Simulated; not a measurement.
# The crystal structure of MnS₂

MnS₂ (space group R3̄m, No. 166), with a = 3.226 Å and c = 19.467 Å. Cell and atoms were relaxed with PBEsol.

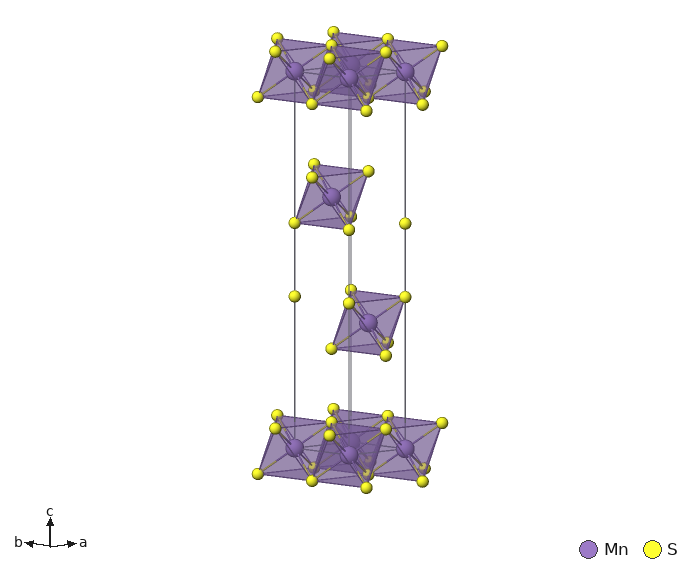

The Mn atoms sit inside the shaded polyhedra. Thin lines mark the conventional cell. Atoms beyond the cell are drawn where they complete the neighbours of those inside.

Each Mn has six S neighbours, 2.30 Å away, at the corners of an octahedron. The MnS₆ octahedra share edges with one another. Each S is bound to three Mn. The bonds drawn link the atoms into layers; none run from one layer to the next.

The conventional cell holds 3 formula units in 175.4 Å³, which makes a density of 3.38 g/cm³. The structure is taken as given: this run doesn't tell whether it is the form that the compound takes at room conditions.

Run time: 3.4 min on 1 thread of Arm Neoverse V1, shared host (cell relaxation, PBEsol, spin-polarised, MnS2, 3 atoms, k-mesh 13×13×13, cutoff 420 eV).
